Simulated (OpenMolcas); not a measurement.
**CH3I (methyl iodide) at B3LYP/def2-TZVP (core potential)**

Aim: the vertical ionisation energy of CH3I (methyl iodide) at B3LYP/def2-TZVP (core potential), from 2 runs. 

Program for the calculation: OpenMolcas 26.06.

**Measured values to compare with.**

NIST CCCBDB quotes, for the gas: dipole moment 1.62 D.

The runs below are set against these values where they give the same quantity.

### Step 1. The structure to begin with

CH3I: 5 atoms, total charge 0, spin state singlet. As SMILES, `CI`. The shape is that of a PBE0-D4/def2-TZVP optimisation.

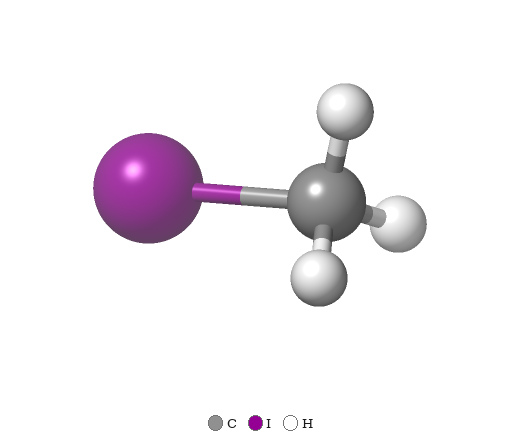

Viewed from a chosen angle; carbon grey, iodine purple, hydrogen white.

### Step 2. Energy and gradient at B3LYP/def2-TZVP (core potential)

The input, mol.xyz:

```xyz
5

C     -0.044100    -0.162730     0.153180
I      0.368060     1.358130    -1.278460
H      0.760650    -0.889590     0.103440
H     -0.088230     0.307420     1.130650
H     -0.996380    -0.613220    -0.108810
```

The input, job.input:

```
&GATEWAY
BasLib=$CurrDir
Coord=mol.xyz
Basis=def2-TZVP
Group=NoSym
&SEWARD
GridInput
Grid=Fine
End of Grid
&SCF
KSDFT=B3LYP
PrOrbitals=1 1
&ALASKA
```

The basis set def2-TZVP is read from a file made from the Basis Set Exchange's data (not shown).

Launch:

```console
$ export MOLCAS_MEM=1860
$ pymolcas job.input > job.log
```

Standard output:

```text
--- Start Module: gateway ---

                                              &GATEWAY

                       available to each process: 1.9 GB of memory, 1 thread

 Basis Set     1 Label: C.DEF2-TZVP
 Basis set is read from library:.
 basistype.tbl is not found

 Basis Set     2 Label: I.DEF2-TZVP
 Basis set is read from library:.
 basistype.tbl is not found

 Basis Set     3 Label: H.DEF2-TZVP
 Basis set is read from library:.
 basistype.tbl is not found

++    Symmetry information:
      ---------------------

                    Character Table for C1

                             E
                    a        1  x, y, xy, Rz, z, xz, Ry, yz, Rx, I
--

++    Basis set information:
      ----------------------

      Basis set label: C.DEF2-TZVP.........

      Electronic valence basis set:
      ------------------
      Associated Effective Charge   6.000000 au
      Associated Actual Charge      6.000000 au
      Nuclear Model: Point charge

      Shell  nPrim  nBasis  Cartesian Spherical Contaminant
         s      11       5        X
         p       6       3        X
         d       2       2                 X
         f       1       1                 X

      Basis set label: I.DEF2-TZVP....ECP.....

      Electronic valence basis set:
      ------------------
      Associated Effective Charge  25.000000 au
      Associated Actual Charge     53.000000 au
      Nuclear Model: Point charge

      Shell  nPrim  nBasis  Cartesian Spherical Contaminant
         s      11       6        X
         p      10       5        X
         d       8       3                 X
         f       2       2                 X

      Pseudo Potential specification:
      =======================================

      Number of Core Electrons:  28

      Potential  nTerms
           H       4
         s-H       7
         p-H       8
         d-H      10

      Effective Core Potential specification:
      =======================================

      Basis set label: H.DEF2-TZVP.........

      Electronic valence basis set:
      ------------------
      Associated Effective Charge   1.000000 au
      Associated Actual Charge      1.000000 au
      Nuclear Model: Point charge

      Shell  nPrim  nBasis  Cartesian Spherical Contaminant
         s       5       3        X
         p       1       1        X
--

++    Molecular structure info:
      -------------------------

                    ************************************************
                    **** Cartesian Coordinates / bohr, angstrom ****
                    ************************************************

     Center  Label                x              y              z                     x              y              z
        1      C1              -0.083337      -0.307515       0.289468             -0.044100      -0.162730       0.153180
        2      I2               0.695533       2.566494      -2.415939              0.368060       1.358130      -1.278460
        3      H3               1.437420      -1.681081       0.195473              0.760650      -0.889590       0.103440
        4      H4              -0.166731       0.580940       2.136619             -0.088230       0.307420       1.130650
        5      H5              -1.882885      -1.158818      -0.205621             -0.996380      -0.613220      -0.108810

                    ***************************************
                    *    InterNuclear Distances / bohr    *
                    ***************************************

               1 C1            2 I2            3 H3            4 H4            5 H5
    1 C1       0.000000
    2 I2       4.023157        0.000000
    3 H3       2.051395        5.041009        0.000000
    4 H4       2.051407        5.041003        3.384979        0.000000
    5 H5       2.051391        5.041001        3.384976        3.384971        0.000000

                    *******************************************
                    *    InterNuclear Distances / angstrom    *
                    *******************************************

               1 C1            2 I2            3 H3            4 H4            5 H5
    1 C1       0.000000
    2 I2       2.128963        0.000000
    3 H3       1.085552        2.667587        0.000000
    4 H4       1.085558        2.667584        1.791254        0.000000
    5 H5       1.085549        2.667583        1.791252        1.791250        0.000000

                    **************************************
                    *    Valence Bond Angles / degree    *
                    **************************************
                          Atom centers                 Phi
                      3 H3       1 C1       4 H4       111.19
                      3 H3       1 C1       5 H5       111.19
                      4 H4       1 C1       5 H5       111.19
--

            Nuclear Potential Energy             61.82291290 au

--- Stop Module: gateway /rc=_RC_ALL_IS_WELL_ ---

--- Start Module: seward ---

                                              &SEWARD

                       available to each process: 1.9 GB of memory, 1 thread

               SEWARD will generate:
                  Multipole Moment integrals up to order  2
                  Kinetic Energy integrals
                  Nuclear Attraction integrals (point charge)
                  One-Electron Hamiltonian integrals modified with ECP contributions
                  Velocity integrals
                  Pseudo Potential integrals
                  Orbital angular momentum around (  0.6105   2.2528  -2.1206 )
                  Velocity quadrupole around (  0.6105   2.2528  -2.1206 )
                  Two-Electron Repulsion integrals

                   Integrals are discarded if absolute value <: 1.00E-14
                   Integral cutoff threshold is set to       <: 1.00E-16

            Nuclear Potential Energy             61.82291290 au

      Basis set specifications :
      Symmetry species         a
      Basis functions           99

--- Stop Module: seward /rc=_RC_ALL_IS_WELL_ ---
--- Module seward spent 2 seconds ---

--- Start Module: scf ---

                                                &SCF

                       available to each process: 1.9 GB of memory, 1 thread

 ###############################################################################
 ###     Minimized-density-differences option turned off!                    ###
 ###############################################################################
++    Input section:
      --------------

      Header of the integral files:

      Cartesian coordinates in angstrom:
      -----------------------------------------------------
      No.  Label        X            Y            Z
      -----------------------------------------------------
       1   C1        -0.04410000  -0.16273000   0.15318000
       2   I2         0.36806000   1.35813000  -1.27846000
       3   H3         0.76065000  -0.88959000   0.10344000
       4   H4        -0.08823000   0.30742000   1.13065000
       5   H5        -0.99638000  -0.61322000  -0.10881000
      -----------------------------------------------------
      Nuclear repulsion energy =   61.82291290
--

++    Orbital specifications:
      -----------------------

      Symmetry species               1
                                     a
      Frozen orbitals                0
      Occupied orbitals             17
      Secondary orbitals            82
      Deleted orbitals               0
      Total number of orbitals      99
      Number of basis functions     99
--

      Molecular charge                           0.000

      Numerical integration parameters
      --------------------------------
      Radial quadrature type:                         MHL
      Size of radial grid:                            75
      Lebedev angular grid:                           29
      Angular grid pruned with the crowding factor:  3.00E+00
                                 and fading factor:  6.00E+00
      Screening threshold for integral computation:   1.00E-11
      Radial quadrature accuracy:                     1.00E-25
      Maximum batch size:                             128
      AO values are stored on disk
      The same grid will be used for all iterations.

      DFT functional specifications
      -----------------------------
      Using Libxc version: 6.2.2
      Please cite the following reference:
      S. Lehtola, C. Steigemann, M. J.T. Oliveira, and M. A.L. Marques.,  SoftwareX 7, 1–5 (2018) doi:10.1016/j.softx.2017.11.002

      * B3LYP

++    Optimization specifications:
      ----------------------------

      SCF Algorithm: Conventional
      D(i)-D(i-1) density differences are used
      Number of density matrices in core                 5
      Maximum number of NDDO SCF iterations            400
      Maximum number of HF SCF iterations              400
      Threshold for SCF energy change             1.00E-09
      Threshold for density matrix                1.00E-04
      Threshold for Fock matrix                   1.50E-04
      Threshold for linear dependence             1.00E-09
      Threshold at which DIIS is turned on        1.50E-01
      Maximum depth in the DIIS procedure                5
      Maximum depth in the BFGS Hessian update          30
      Threshold at which QNR/C2DIIS is turned on  7.50E-02
      Threshold for Norm(delta) (QNR/C2DIIS)      1.00E-03
      All orbitals punched on: SCFORB
--

      Input vectors read from INPORB
      Orbital file label: *Guess orbitals

++ Convergence information
                                   B3LYP      iterations: Energy and convergence statistics

Iter     Tot. B3LYP      One-elec.       Two-elec.     Energy      Max Dij or  Max Fij      DNorm      TNorm      AccCon     Time
         Energy          Energy          Energy        Change      Delta Norm                                                in Sec.
   1  -299.133433322  -668.975382626   308.019036409   0.00E+00    5.96E-01*   1.54E+01*    3.55E+01   1.87E+02   None         1.
   2  -337.501574930  -725.683097546   326.358609719  -3.84E+01*   2.70E-01*   1.62E-01*    2.53E+01   1.92E+02   EDIIS        0.
   3  -337.482497294  -708.604094713   309.298684523   1.91E-02*   1.15E-01*   5.53E-02*    3.32E+00   1.87E+02   EDIIS        0.
   4  -337.722818837  -717.126383451   317.580651718  -2.40E-01*   1.95E-01*   3.48E-02*    6.60E-01   1.90E+02   c2DIIS       0.
   5  -337.709641964  -717.586417042   318.053862182   1.32E-02*   1.33E-02*   2.14E-02*    5.75E-01   1.90E+02   c2DIIS       0.
   6  -337.733351020  -717.190727602   317.634463687  -2.37E-02*   1.47E-02*   2.81E-03*    9.77E-02   1.90E+02   QNRc2DIIS    0.
   7  -337.733305349  -717.452806773   317.896588527   4.57E-05*   8.11E-03*   4.07E-03*    7.62E-02   1.90E+02   QNRc2DIIS    0.
   8  -337.733456607  -717.356040655   317.799671152  -1.51E-04*   1.42E-03*   5.13E-04*    3.61E-02   1.90E+02   QNRc2DIIS    0.
   9  -337.733461926  -717.327181428   317.770806606  -5.32E-06*   1.31E-04    8.83E-05     6.26E-03   1.90E+02   QNRc2DIIS    0.
  10  -337.733461993  -717.328744501   317.772369613  -6.68E-08*   2.23E-05    8.01E-06     8.17E-04   1.90E+02   QNRc2DIIS    0.
  11  -337.733461994  -717.329219559   317.772844670  -1.05E-09*   5.89E-06    3.86E-06     1.30E-04   1.90E+02   QNRc2DIIS    0.
  12  -337.733461994  -717.329040713   317.772665824  -1.32E-10    1.19E-06    3.74E-07     4.43E-05   1.90E+02   QNRc2DIIS    0.

       Convergence after  12 Iterations
--

 *****************************************************************************************************************************
 *                                             SCF/KS-DFT Program, Final results                                             *
 *                                                       Final Results                                                       *
 *****************************************************************************************************************************

::    Total KS-DFT energy                            -337.7334619938
      One-electron energy                            -717.3290407133
      Two-electron energy                             317.7726658236
      Nuclear repulsion energy                         61.8229128960
      Kinetic energy (interpolated)                   153.1909135507
      Virial theorem                                    2.2046572748
      Total spin, S(S+1)                                0.0000000000
      Total spin, S                                     0.0000000000
      Max non-diagonal density matrix element           0.0000007271
      Max non-diagonal Fock matrix element              0.0000001224

      All orbitals with orbital energies smaller than  E(LUMO)+0.5 are printed

++    Molecular orbitals:
      -------------------

      Title: RKS-DFT orbitals

      Molecular orbitals for symmetry species 1: a

          Orbital            1         2         3         4         5         6         7         8         9        10
          Energy          -10.2183   -6.8385   -4.8630   -4.8511   -4.8511   -1.9111   -1.9071   -1.9071   -1.8969   -1.8969
          Occ. No.          2.0000    2.0000    2.0000    2.0000    2.0000    2.0000    2.0000    2.0000    2.0000    2.0000

          Orbital           11        12        13        14        15        16        17        18        19        20
          Energy           -0.7591   -0.6464   -0.4452   -0.4452   -0.3615   -0.2592   -0.2592   -0.0377    0.0520    0.0911
          Occ. No.          2.0000    2.0000    2.0000    2.0000    2.0000    2.0000    2.0000    0.0000    0.0000    0.0000

          Orbital           21        22        23        24        25        26        27        28        29        30
          Energy            0.0911    0.1438    0.1647    0.1767    0.1767    0.1879    0.1879    0.2321    0.2322    0.2977
          Occ. No.          0.0000    0.0000    0.0000    0.0000    0.0000    0.0000    0.0000    0.0000    0.0000    0.0000

          Orbital           31        32        33        34        35
          Energy            0.2977    0.3384    0.3869    0.4451    0.4451
          Occ. No.          0.0000    0.0000    0.0000    0.0000    0.0000

--

++    Molecular charges:
      ------------------

      Mulliken charges per centre and basis function type
      ---------------------------------------------------

                C1      I2      H3      H4      H5
      1s       3.2847  3.9449  0.8312  0.8312  0.8312
      2px      1.0721  3.9503  0.0091  0.0044  0.0109
      2pz      0.9972  3.5750  0.0045  0.0113  0.0050
      2py      0.9867  3.5226  0.0083  0.0061  0.0059
      3d2+     0.0069  2.0067  0.0000  0.0000  0.0000
      3d1+     0.0057  2.0047  0.0000  0.0000  0.0000
      3d0      0.0126  2.0100  0.0000  0.0000  0.0000
      3d1-     0.0117  2.0159  0.0000  0.0000  0.0000
      3d2-     0.0112  2.0078  0.0000  0.0000  0.0000
      4f3+     0.0002  0.0010  0.0000  0.0000  0.0000
      4f2+     0.0003  0.0030  0.0000  0.0000  0.0000
      4f1+    -0.0000  0.0004  0.0000  0.0000  0.0000
      4f0      0.0003  0.0015  0.0000  0.0000  0.0000
      4f1-     0.0009  0.0032  0.0000  0.0000  0.0000
      4f2-     0.0002  0.0021  0.0000  0.0000  0.0000
      4f3-     0.0006  0.0009  0.0000  0.0000  0.0000
      Total    6.3912 25.0499  0.8530  0.8530  0.8530

      N-E     -0.3912 -0.0499  0.1470  0.1470  0.1470

      Total electronic charge=   34.000000

      Total            charge=   -0.000000
--

++    Molecular properties:
      ---------------------

      Charge (e):
                      =   -0.0000
      Dipole Moment (debye):
      Origin of the operator (angstrom)=    0.3231    1.1921   -1.1222
                   X= -3.2821E-01               Y= -1.2121E+00               Z=  1.1408E+00           Total=  1.6965E+00
      Quadrupole Moment (debye*angstrom):
      Origin of the operator (angstrom)=    0.3231    1.1921   -1.1222
                  XX= -3.4706E+01              XY=  7.5137E-01              XZ= -7.0699E-01              YY= -3.2139E+01
                  YZ= -2.6095E+00              ZZ= -3.2455E+01
      In traceless form (debye*angstrom)
                  XX= -2.4095E+00              XY=  1.1271E+00              XZ= -1.0605E+00              YY=  1.4410E+00
                  YZ= -3.9143E+00              ZZ=  9.6843E-01
--

--- Stop Module: scf /rc=_RC_ALL_IS_WELL_ ---
--- Module scf spent 7 seconds ---

--- Start Module: alaska ---

                                              &ALASKA

                       available to each process: 1.9 GB of memory, 1 thread

                     Threshold for contributions to the gradient: 1.000E-07

                    ********************************************
                    * Symmetry Adapted Cartesian Displacements *
                    ********************************************

           Irreducible representation : a
           Basis function(s) of irrep: x, y, xy, Rz, z, xz, Ry, yz, Rx, I

 Basis Label        Type   Center Phase
   1   C1           x         1     1
   2   C1           y         1     1
   3   C1           z         1     1
   4   I2           x         2     1
   5   I2           y         2     1
   6   I2           z         2     1
   7   H3           x         3     1
   8   H3           y         3     1
   9   H3           z         3     1
  10   H4           x         4     1
  11   H4           y         4     1
  12   H4           z         4     1
  13   H5           x         5     1
  14   H5           y         5     1
  15   H5           z         5     1

                     No automatic utilization of translational and rotational invariance of the energy is employed.

 Rotational correction to the DFT gradient is turned off due to close-to-degeneracy problems!

 DFT contribution computed for a moving grid.

 Conventional ERI gradients!

 **************************************************
 *              Molecular gradients               *
 **************************************************

  Irreducible representation: a
 ------------------------------------------------------------------------------------------
                              X                       Y                       Z
 ------------------------------------------------------------------------------------------
  C1                1.42545284954987E-03    5.20406571793863E-03   -4.93331341327163E-03
  I2               -1.53320548307923E-03   -5.59560394127878E-03    5.32095294842883E-03
  H3                8.40835049676247E-04   -3.28800111203176E-04   -3.74055460612116E-04
  H4                5.25637841493620E-05    7.86545608089551E-04    5.46926728499209E-04
  H5               -7.85646200288426E-04   -6.62072735164720E-05   -5.60510802971148E-04
 ------------------------------------------------------------------------------------------

--- Stop Module: alaska /rc=_RC_ALL_IS_WELL_ ---
--- Module alaska spent 3 seconds ---

.##################.
.# Happy landing! #.
.##################.

    Timing: Wall=14.44 User=12.42 System=1.95
```

It took 15 s on 1 thread of Arm Neoverse V2, shared host; peak memory 0.55 GiB.

(Part 1 of 2 ends here.)
